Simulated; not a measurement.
**Single-point calculation of Sr2Ti2O7 (part 1 of 2)**

Sr2Ti2O7 (slab, 22 atoms in the cell), computed with DFT PBEsol, scalar-relativistic, plane waves, PAW, no spin polarisation.

The structure derives from an entry of the Crystallography Open Database. It belongs to a series of runs on one base structure; here: field: 0.1. Figures and captions count atoms from 1; the log counts them from 0 in places.

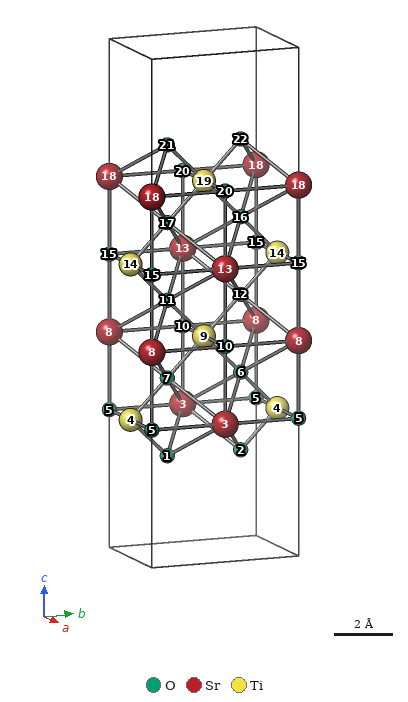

*The input geometry (ball-and-stick view of the cell of the calculation, with the vacuum cut short, seen slightly off an axis; atoms are numbered from 1 in the order of the input). An atom can appear more than once, as a periodic image.*

The input
```yaml
crystal:
  lattice:
    - [3.8911201359, 0.0, 0.0]
    - [0.0, 5.5028748691, 0.0]
    - [0.0, 0.0, 26.0057497382]
  atoms:
    - { symbol: O, position: [0.5, 0.25, 0.2883977611] }
    - { symbol: O, position: [0.5, 0.75, 0.2883977611] }
    - { symbol: Sr, position: [0.0, 0.5, 0.3412983208] }
    - { symbol: Ti, position: [0.5, 0.0, 0.3412983208] }
    - { symbol: O, position: [0.0, 0.0, 0.3412983208] }
    - { symbol: O, position: [0.5, 0.75, 0.3941988805] }
    - { symbol: O, position: [0.5, 0.25, 0.3941988805] }
    - { symbol: Sr, position: [0.0, 0.0, 0.4470994403] }
    - { symbol: Ti, position: [0.5, 0.5, 0.4470994403] }
    - { symbol: O, position: [0.0, 0.5, 0.4470994403] }
    - { symbol: O, position: [0.5, 0.25, 0.5] }
    - { symbol: O, position: [0.5, 0.75, 0.5] }
    - { symbol: Sr, position: [0.0, 0.5, 0.5529005597] }
    - { symbol: Ti, position: [0.5, 0.0, 0.5529005597] }
    - { symbol: O, position: [0.0, 0.0, 0.5529005597] }
    - { symbol: O, position: [0.5, 0.75, 0.6058011195] }
    - { symbol: O, position: [0.5, 0.25, 0.6058011195] }
    - { symbol: Sr, position: [0.0, 0.0, 0.6587016792] }
    - { symbol: Ti, position: [0.5, 0.5, 0.6587016792] }
    - { symbol: O, position: [0.0, 0.5, 0.6587016792] }
    - { symbol: O, position: [0.5, 0.25, 0.7116022389] }
    - { symbol: O, position: [0.5, 0.75, 0.7116022389] }
basis:
  ecutwfc: 420
kpoints:
  mp_grid: { grid: [7, 5, 1] }
hamiltonian:
  xc: pbesol
scf:
  occupations: { method: gaussian, width: 0.05 }
  max_iter: 96
output:
  forces: true
  stress: true
  eigenvalues: true
efield:
  axis: 3
  dipole_correction: true
  ramp_width: 0.04
  amplitude: 0.1
```

Launched with:
```bash
dft run input.yaml --threads 2 --pin off --max-ram 5120MiB --backend cpu --events-out ev --progress --plain --runs-dir out
```

The program's output
```
Engine: dft, x86_64-unknown-linux-gnu
Pseudopotentials: kind: paw
Pseudopotential: O, paw, valence charge 6, recommended cutoff 420 eV (normal), O.paw
Pseudopotential: Sr, paw, valence charge 10, recommended cutoff 420 eV (normal), Sr.paw
Pseudopotential: Ti, paw, valence charge 12, recommended cutoff 420 eV (normal), Ti.paw
Functional definition: PBEsol
  exchange = pbesol_x
  correlation = pbesol_c
Crystal: 22 atoms, lattice volume = 556.844 Å³
Basis set: ecut = 420 eV, 10909 PW (Γ), exchange–correlation on 54×80×360 points (8 copies of the dense FFT grid, shifted against one another)
Bands: 108, of which v1, the nominal top of the filled ones, is band 86 counted from 1 (85 counted from 0)
Symmetry: 4 space group operations
k-points: 12 of 35
Non-local potential: O, projectors of the file, l = 0: 2, l = 1: 2, l = 2: 1
Non-local potential: Sr, projectors of the file, l = 0: 3, l = 1: 2, l = 2: 2
Non-local potential: Ti, projectors of the file, l = 0: 3, l = 1: 2, l = 2: 3, l = 3: 1
PAW form: soft (Blöchl's): semilocal exchange-correlation on the pseudo side does not see the compensation charge
PAW frozen core: O, regenerated for the run's functional, and the local potential with it (the file was generated under x = pbe(κ = 0.804, μ = 0.2195149727645171), c = pbe(β = 0.06672455060314922))
PAW frozen core: Sr, regenerated for the run's functional, and the local potential with it (the file was generated under x = pbe(κ = 0.804, μ = 0.2195149727645171), c = pbe(β = 0.06672455060314922))
PAW frozen core: Ti, regenerated for the run's functional, and the local potential with it (the file was generated under x = pbe(κ = 0.804, μ = 0.2195149727645171), c = pbe(β = 0.06672455060314922))
PAW one-centre angular grid: O, 110 points (default); XC on 64 Gauss nodes
PAW one-centre angular grid: Sr, 110 points (default); XC on 64 Gauss nodes
PAW one-centre angular grid: Ti, 590 points (default); XC on 64 Gauss nodes
Initial density: superposition of atomic densities (neutral atoms: chi_scale 0, normalization atom, screened)
Initial wavefunctions: pseudopotential atomic-orbital guess
Functional: x = pbesol(κ = 0.804, μ = 0.12345679012345678), c = pbesol(β = 0.046)
SCF iter   1: F=—  HF=-31757.687390 eV  |F-HF|=—  |Δ(HF+E_count)|=         —  Δρ=1.18e-1  dr2=7.96e1  ethr=3.10e-3  p=0.148 e·Å  D=4.82e-2 V/Å  ΔV_dip=-1.25 eV  dr2_dipole=1.53e-1  V_vac-E_F(+/−)=12.23/11.05 eV  ⟨swp⟩=9.1  Hψ=6774  notcnv=0  defer=71
efield: sawtooth ramp at fractional position 0.9800 (placed from the atoms, in the widest stretch of the axis that holds none; the zero of the levels goes with the place), width 0.0400; the density the first Hamiltonian is built on has a dipole p = 0.148 e·Å; the dipole correction subtracts the counter field D = 4.82e-2 V/Å, which shifts the + side's vacuum level by -1.25 eV against the − side's; the planar-averaged density in the ramp window peaks in size at 2.3e-6 e/Å³
preconditioner: auto → LDOS  [metal: Δε(μ)=0.011 eV  Ē_g=13.708 eV  σ=0.050 eV  W_gap=0.12  n_scr=110 (ndim 8)  ℏωp=18.1 eV  f_vac=0.487  D(μ)=24.65/eV (n_scr^D=208)  β→1.0]
SCF iter   2: F=—  HF=-31887.874154 eV  |F-HF|=—  |Δ(HF+E_count)|=    1.30e2  Δρ=4.68e-1  dr2=1.66e3  ethr=3.10e-3  p=0.144 e·Å  D=4.69e-2 V/Å  ΔV_dip=-1.22 eV  dr2_dipole=9.60e-1  V_vac-E_F(+/−)=10.82/9.61 eV  ⟨swp⟩=9.3  Hψ=5555  notcnv=0  defer=182  recentre
SCF iter   3: F=—  HF=-31745.115013 eV  |F-HF|=—  |Δ(HF+E_count)|=    1.43e2  Δρ=6.80e-2  dr2=3.11e1  ethr=3.10e-3  p=0.126 e·Å  D=4.08e-2 V/Å  ΔV_dip=-1.06 eV  dr2_dipole=5.37e-1  V_vac-E_F(+/−)=11.26/9.89 eV  ⟨swp⟩=7.3  Hψ=5265  notcnv=0  defer=141
SCF iter   4: F=—  HF=-31738.397022 eV  |F-HF|=—  |Δ(HF+E_count)|=    6.72e0  Δρ=2.64e-2  dr2=4.77e0  ethr=3.10e-3  p=0.121 e·Å  D=3.94e-2 V/Å  ΔV_dip=-1.02 eV  dr2_dipole=6.40e-1  V_vac-E_F(+/−)=10.10/8.69 eV  ⟨swp⟩=5.2  Hψ=2906  notcnv=0  defer=182
SCF iter   5: F=—  HF=-31737.940756 eV  |F-HF|=—  |Δ(HF+E_count)|=   4.56e-1  Δρ=1.38e-2  dr2=2.29e0  ethr=2.78e-3  p=0.123 e·Å  D=4.00e-2 V/Å  ΔV_dip=-1.04 eV  dr2_dipole=8.33e-1  V_vac-E_F(+/−)=9.83/8.43 eV  ⟨swp⟩=4.7  Hψ=1967  notcnv=0  defer=177
SCF iter   6: F=—  HF=-31737.873197 eV  |F-HF|=—  |Δ(HF+E_count)|=   6.76e-2  Δρ=9.60e-3  dr2=7.98e-1  ethr=1.33e-3  p=0.129 e·Å  D=4.19e-2 V/Å  ΔV_dip=-1.09 eV  dr2_dipole=3.58e-2  V_vac-E_F(+/−)=9.66/8.32 eV  ⟨swp⟩=4.4  Hψ=1787  notcnv=0  defer=177
SCF iter   7: F=—  HF=-31737.857389 eV  |F-HF|=—  |Δ(HF+E_count)|=   1.58e-2  Δρ=9.61e-3  dr2=8.08e-1  ethr=4.64e-4  p=0.132 e·Å  D=4.28e-2 V/Å  ΔV_dip=-1.11 eV  dr2_dipole=8.20e-2  V_vac-E_F(+/−)=9.58/8.26 eV  ⟨swp⟩=4.5  Hψ=1996  notcnv=0  defer=177
SCF iter   8: F=—  HF=-31737.835069 eV  |F-HF|=—  |Δ(HF+E_count)|=   2.23e-2  Δρ=7.85e-3  dr2=6.17e-1  ethr=4.64e-4  p=0.136 e·Å  D=4.43e-2 V/Å  ΔV_dip=-1.15 eV  dr2_dipole=5.45e-2  V_vac-E_F(+/−)=9.44/8.16 eV  ⟨swp⟩=2.8  Hψ=1557  notcnv=0  defer=177
SCF iter   9: F=—  HF=-31737.816316 eV  |F-HF|=—  |Δ(HF+E_count)|=   1.88e-2  Δρ=6.84e-3  dr2=4.75e-1  ethr=3.59e-4  p=0.140 e·Å  D=4.54e-2 V/Å  ΔV_dip=-1.18 eV  dr2_dipole=3.93e-2  V_vac-E_F(+/−)=9.33/8.07 eV  ⟨swp⟩=3.8  Hψ=1466  notcnv=0  defer=172
SCF iter  10: F=—  HF=-31737.785041 eV  |F-HF|=—  |Δ(HF+E_count)|=   3.13e-2  Δρ=4.06e-3  dr2=1.62e-1  ethr=2.76e-4  p=0.141 e·Å  D=4.59e-2 V/Å  ΔV_dip=-1.19 eV  dr2_dipole=7.11e-3  V_vac-E_F(+/−)=9.34/8.10 eV  ⟨swp⟩=3.9  Hψ=1802  notcnv=0  defer=171
SCF iter  11: F=—  HF=-31737.779522 eV  |F-HF|=—  |Δ(HF+E_count)|=   5.52e-3  Δρ=2.94e-3  dr2=7.00e-2  ethr=9.43e-5  p=0.141 e·Å  D=4.57e-2 V/Å  ΔV_dip=-1.19 eV  dr2_dipole=1.02e-4  V_vac-E_F(+/−)=9.35/8.10 eV  ⟨swp⟩=3.8  Hψ=1832  notcnv=0  defer=169
SCF iter  12: F=—  HF=-31737.779054 eV  |F-HF|=—  |Δ(HF+E_count)|=   4.68e-4  Δρ=1.54e-3  dr2=2.05e-2  ethr=4.07e-5  p=0.140 e·Å  D=4.56e-2 V/Å  ΔV_dip=-1.19 eV  dr2_dipole=5.81e-5  V_vac-E_F(+/−)=9.40/8.15 eV  ⟨swp⟩=2.9  Hψ=1556  notcnv=0  defer=168
SCF iter  13: F=—  HF=-31737.779875 eV  |F-HF|=—  |Δ(HF+E_count)|=   8.21e-4  Δρ=6.88e-4  dr2=3.53e-3  ethr=1.19e-5  p=0.141 e·Å  D=4.57e-2 V/Å  ΔV_dip=-1.19 eV  dr2_dipole=1.12e-4  V_vac-E_F(+/−)=9.41/8.17 eV  ⟨swp⟩=3.6  Hψ=1810  notcnv=0  defer=169
SCF iter  14: F=—  HF=-31737.780048 eV  |F-HF|=—  |Δ(HF+E_count)|=   1.73e-4  Δρ=2.95e-4  dr2=8.66e-4  ethr=2.05e-6  p=0.141 e·Å  D=4.57e-2 V/Å  ΔV_dip=-1.19 eV  dr2_dipole=4.00e-5  V_vac-E_F(+/−)=9.41/8.17 eV  ⟨swp⟩=2.7  Hψ=1859  notcnv=0  defer=169
SCF iter  15: F=—  HF=-31737.780324 eV  |F-HF|=—  |Δ(HF+E_count)|=   2.76e-4  Δρ=1.83e-4  dr2=3.03e-4  ethr=5.03e-7  p=0.141 e·Å  D=4.58e-2 V/Å  ΔV_dip=-1.19 eV  dr2_dipole=1.16e-5  V_vac-E_F(+/−)=9.41/8.17 eV  ⟨swp⟩=2.1  Hψ=1579  notcnv=0  defer=168
SCF iter  16: F=—  HF=-31737.780352 eV  |F-HF|=—  |Δ(HF+E_count)|=   2.75e-5  Δρ=1.41e-4  dr2=1.70e-4  ethr=1.76e-7  p=0.141 e·Å  D=4.58e-2 V/Å  ΔV_dip=-1.19 eV  dr2_dipole=5.34e-7  V_vac-E_F(+/−)=9.41/8.17 eV  ⟨swp⟩=1.8  Hψ=1246  notcnv=0  defer=168
SCF iter  17: F=—  HF=-31737.780366 eV  |F-HF|=—  |Δ(HF+E_count)|=   1.42e-5  Δρ=1.23e-4  dr2=1.15e-4  ethr=9.89e-8  p=0.141 e·Å  D=4.58e-2 V/Å  ΔV_dip=-1.19 eV  dr2_dipole=3.05e-6  V_vac-E_F(+/−)=9.41/8.17 eV  ⟨swp⟩=2.0  Hψ=1411  notcnv=0  defer=168
SCF iter  18: F=—  HF=-31737.780375 eV  |F-HF|=—  |Δ(HF+E_count)|=   9.13e-6  Δρ=9.33e-5  dr2=7.42e-5  ethr=6.71e-8  p=0.141 e·Å  D=4.59e-2 V/Å  ΔV_dip=-1.19 eV  dr2_dipole=9.60e-6  V_vac-E_F(+/−)=9.41/8.17 eV  ⟨swp⟩=2.0  Hψ=1325  notcnv=0  defer=168
SCF iter  19: F=—  HF=-31737.779110 eV  |F-HF|=—  |Δ(HF+E_count)|=   1.27e-3  Δρ=6.50e-5  dr2=3.84e-5  ethr=4.31e-8  p=0.141 e·Å  D=4.59e-2 V/Å  ΔV_dip=-1.19 eV  dr2_dipole=6.50e-6  V_vac-E_F(+/−)=9.41/8.17 eV  ⟨swp⟩=2.0  Hψ=1622  notcnv=0  defer=168
SCF iter  20: F=—  HF=-31737.779114 eV  |F-HF|=—  |Δ(HF+E_count)|=   4.04e-6  Δρ=3.32e-5  dr2=9.92e-6  ethr=2.23e-8  p=0.141 e·Å  D=4.59e-2 V/Å  ΔV_dip=-1.19 eV  dr2_dipole=1.34e-6  V_vac-E_F(+/−)=9.41/8.17 eV  ⟨swp⟩=2.0  Hψ=1581  notcnv=0  defer=168
SCF iter  21: F=—  HF=-31737.779118 eV  |F-HF|=—  |Δ(HF+E_count)|=   3.63e-6  Δρ=1.75e-5  dr2=2.34e-6  ethr=5.77e-9  p=0.141 e·Å  D=4.59e-2 V/Å  ΔV_dip=-1.19 eV  dr2_dipole=1.94e-7  V_vac-E_F(+/−)=9.41/8.17 eV  ⟨swp⟩=2.0  Hψ=1570  notcnv=0  defer=168
SCF iter  22: F=—  HF=-31737.779119 eV  |F-HF|=—  |Δ(HF+E_count)|=   1.78e-6  Δρ=1.31e-5  dr2=1.70e-6  ethr=1.36e-9  p=0.141 e·Å  D=4.59e-2 V/Å  ΔV_dip=-1.19 eV  dr2_dipole=6.17e-8  V_vac-E_F(+/−)=9.41/8.17 eV  ⟨swp⟩=1.9  Hψ=1517  notcnv=0  defer=168
SCF iter  23: F=—  HF=-31737.779120 eV  |F-HF|=—  |Δ(HF+E_count)|=   6.03e-7  Δρ=8.27e-6  dr2=7.23e-7  ethr=9.91e-10  p=0.141 e·Å  D=4.59e-2 V/Å  ΔV_dip=-1.19 eV  dr2_dipole=1.15e-8  V_vac-E_F(+/−)=9.41/8.17 eV  ⟨swp⟩=2.0  Hψ=1323  notcnv=0  defer=168
SCF iter  24: F=—  HF=-31737.779120 eV  |F-HF|=—  |Δ(HF+E_count)|=   2.56e-7  Δρ=5.12e-6  dr2=2.74e-7  ethr=4.20e-10  p=0.141 e·Å  D=4.59e-2 V/Å  ΔV_dip=-1.19 eV  dr2_dipole=5.03e-9  V_vac-E_F(+/−)=9.41/8.17 eV  ⟨swp⟩=2.0  Hψ=1576  notcnv=0  defer=168
SCF iter  25: F=-31737.779121 eV  HF=-31737.779121 eV  |F-HF|=2.72e-7  |Δ(HF+E_count)|=   7.82e-7  Δρ=2.52e-6  dr2=7.91e-8  ethr=5.81e-11  p=0.141 e·Å  D=4.59e-2 V/Å  ΔV_dip=-1.19 eV  dr2_dipole=1.14e-8  V_vac-E_F(+/−)=9.41/8.17 eV  ⟨swp⟩=20.1  Hψ=8912  notcnv=0
SCF 1 converged in 25 iterations: F = -31737.779121 eV  dr2 = 7.91e-8
  greatest PAW one-centre occupation: 0.999 electrons in one spin orbital (limit 2), on the Ti atom at site 13 (counted from 0), in its partial waves of l = 0
```

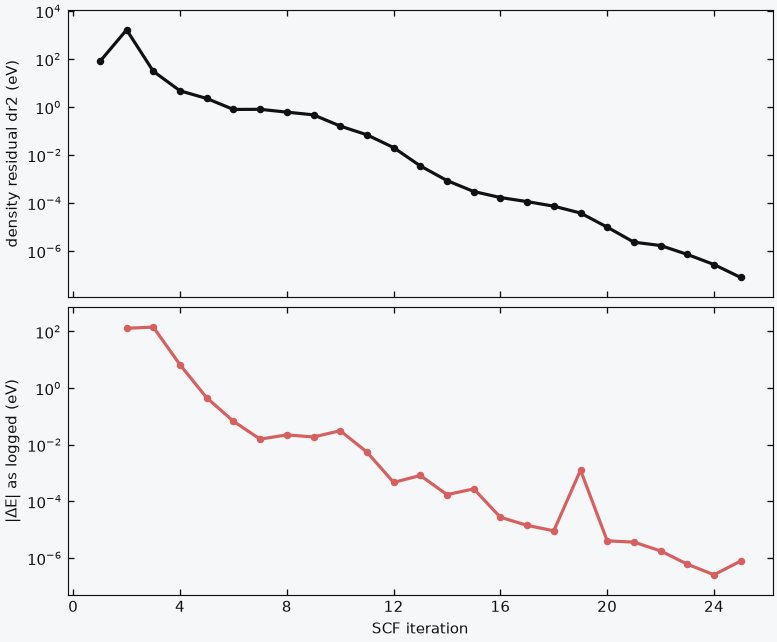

*Convergence of the self-consistent field: density residual dr2 and size of the energy change against the SCF iteration.*

The residual comes down, with one marked jump up, by a factor of about 20, at step 2.

Time and hardware: the PBEsol single point behind this (22 atoms in its input) took 31 s (wall time) on 2 threads of AMD EPYC 9R45 (Zen 5), with a peak memory of 1.3 GiB. The host was shared, and the program was a development build.
